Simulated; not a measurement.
Yb₈Fe₇Ge₈Pb: geometry relaxation (part 1 of 6)

System: Yb₈Fe₇Ge₈Pb (defect cell, 24 atoms in the cell).
Method: DFT PBE, scalar-relativistic, plane waves, PAW, spin-polarised.

The structure derives from an entry of the Crystallography Open Database. It belongs to a series of runs on one base structure; here: Pb_Fe, charge +0, atoms relaxed at the host's cell. Figures and captions count atoms from 1; the log counts them from 0 in places.

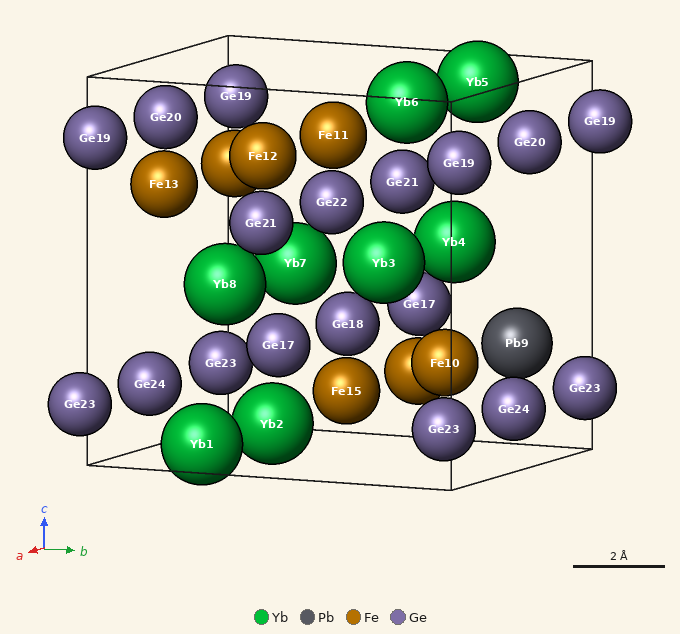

**Figure 1.** The input geometry (spheres-only view of the cell of the calculation, seen slightly off an axis; atoms are numbered from 1 in the order of the input). An atom can appear more than once, as a periodic image.

### Input file
```yaml
crystal:
  lattice:
    - [0.0, -7.6844638833, 0.0]
    - [-4.1545359292, 3.8422319416, 5.7466198603]
    - [-6.49948353, 0.0, -5.6646760535]
  atoms:
    - { symbol: Yb, position: [0.8853604421, 0.2707208842, 0.059622887] }
    - { symbol: Yb, position: [0.3853604421, 0.2707208842, 0.059622887] }
    - { symbol: Yb, position: [0.8853604421, 0.7707208842, 0.559622887] }
    - { symbol: Yb, position: [0.3853604421, 0.7707208842, 0.559622887] }
    - { symbol: Yb, position: [0.1146395579, 0.7292791158, 0.940377113] }
    - { symbol: Yb, position: [0.6146395579, 0.7292791158, 0.940377113] }
    - { symbol: Yb, position: [0.1146395579, 0.2292791158, 0.440377113] }
    - { symbol: Yb, position: [0.6146395579, 0.2292791158, 0.440377113] }
    - { symbol: Pb, position: [0.1801435862, 0.8631076303, 0.2827658445] }
    - { symbol: Fe, position: [0.679038273, 0.8580765459, 0.285853137], spin: 2.31 }
    - { symbol: Fe, position: [0.179038273, 0.3580765459, 0.785853137], spin: 2.31 }
    - { symbol: Fe, position: [0.679038273, 0.3580765459, 0.785853137], spin: 2.31 }
    - { symbol: Fe, position: [0.820961727, 0.1419234541, 0.714146863], spin: 2.31 }
    - { symbol: Fe, position: [0.320961727, 0.1419234541, 0.714146863], spin: 2.31 }
    - { symbol: Fe, position: [0.8202156482, 0.6424267695, 0.2143361926], spin: 2.31 }
    - { symbol: Fe, position: [0.3274362646, 0.6481936381, 0.2132266656], spin: 2.31 }
    - { symbol: Ge, position: [0.0274036174, 0.5357574238, 0.3470029054] }
    - { symbol: Ge, position: [0.5134123215, 0.526824643, 0.346691393] }
    - { symbol: Ge, position: [0.0134123215, 0.026824643, 0.846691393] }
    - { symbol: Ge, position: [0.5134123215, 0.026824643, 0.846691393] }
    - { symbol: Ge, position: [0.9865876785, 0.473175357, 0.653308607] }
    - { symbol: Ge, position: [0.4865876785, 0.473175357, 0.653308607] }
    - { symbol: Ge, position: [0.9854844388, 0.9741927463, 0.1540967679] }
    - { symbol: Ge, position: [0.4885180284, 0.9735102856, 0.1540902851] }
basis:
  ecutwfc: 420
  xc_grid: 2
kpoints:
  mp_grid: { grid: [3, 3, 3], shift: [0.0, 0.0, 0.0] }
hamiltonian:
  xc: pbe
scf:
  occupations: { method: gaussian, width: 0.05 }
  lower_state_search: "off"
output:
  forces: true
  stress: false
  eigenvalues: true
  populations: true
  write_density: true
  write_potential: true
  elf: true
  volumetric_format: npy
magnetization:
  spin_polarized: true
relax:
  adjacent_minimum: "off"
  f_tol: 0.03
  max_steps: 40
```

Launch command:
```bash
dft run input.yaml --threads 8 --pin off --max-ram 14336MiB --backend cpu --events-out ev --progress --plain --runs-dir out
```

### What the program printed
```
Yb: projections on atomic orbitals take those of the free atom [Kr 4d10] 4f14 5s2 5p6 5d0 6s2, of charge +0.00 (hamiltonian.pseudopotentials.projection_atoms); the dataset's partial waves leave at most 1.5e-4 of an orbital's norm unspanned inside its sphere
Engine: dft, x86_64-unknown-linux-gnu
Pseudopotentials: kind: paw
Pseudopotential: Yb, paw, valence charge 24, recommended cutoff 420 eV (normal), Yb.paw
Pseudopotential: Pb, paw, valence charge 14, recommended cutoff 420 eV (normal), Pb.paw
Pseudopotential: Fe, paw, valence charge 16, recommended cutoff 420 eV (normal), Fe.paw
Pseudopotential: Ge, paw, valence charge 14, recommended cutoff 420 eV (normal), Ge.paw
Functional definition: PBE
  parameter kappa = 0.804
  parameter beta = 0.06672455060314922
  exchange = pbe_x(kappa = kappa, mu = beta*pi^2/3)
  correlation = pbe_c(beta = beta)
Crystal: 24 atoms, lattice volume = 467.862 Å³
Basis set: ecut = 420 eV, 9181 PW (Γ), exchange–correlation on 108×108×120 points (8 copies of the dense FFT grid, shifted against one another)
Bands: 268, of which v1, the nominal top of the filled ones, is band 215 counted from 1 (214 counted from 0)
Symmetry: 1 space group operations
Space group: P1 (ITA 1), of the structure as read, at distance tolerance 7.8e-5 Å
Magnetic group: BNS 1.1 (UNI 1), of the structure as read, at distance tolerance 7.8e-5 Å
k-points: 14 of 27 (time reversal used)
Non-local potential: Yb, projectors of the file, l = 0: 3, l = 1: 2, l = 2: 2, l = 3: 3
Non-local potential: Pb, projectors of the file, l = 0: 2, l = 1: 2, l = 2: 2, l = 3: 2
Non-local potential: Fe, projectors of the file, l = 0: 3, l = 1: 2, l = 2: 3, l = 3: 1
Non-local potential: Ge, projectors of the file, l = 0: 2, l = 1: 2, l = 2: 3, l = 3: 1
PAW form: soft (Blöchl's): semilocal exchange-correlation on the pseudo side does not see the compensation charge
PAW one-centre angular grid: Yb, 590 points (default); XC on 64 Gauss nodes
PAW one-centre angular grid: Pb, 590 points (default); XC on 64 Gauss nodes
PAW one-centre angular grid: Fe, 590 points (default); XC on 64 Gauss nodes
PAW one-centre angular grid: Ge, 590 points (default); XC on 64 Gauss nodes
Initial density: superposition of atomic densities (chi_scale 0.1, normalization cell, long waves kept (reshape's long-wave potential 0.10 eV rms))
Starting moments: Σ|m| = 16.17 μB on 7 of 24 sites
Initial wavefunctions: pseudopotential atomic-orbital guess
Functional: x = pbe(κ = 0.804, μ = 0.2195149727645171), c = pbe(β = 0.06672455060314922)
```

Run time: the PBE relaxation behind this (24 atoms in its input) took 16 min (wall time) on 8 threads of Intel Xeon 6975P-C (Granite Rapids), with a peak memory of 6.3 GiB. The machine was shared with other jobs. The program was a development build.
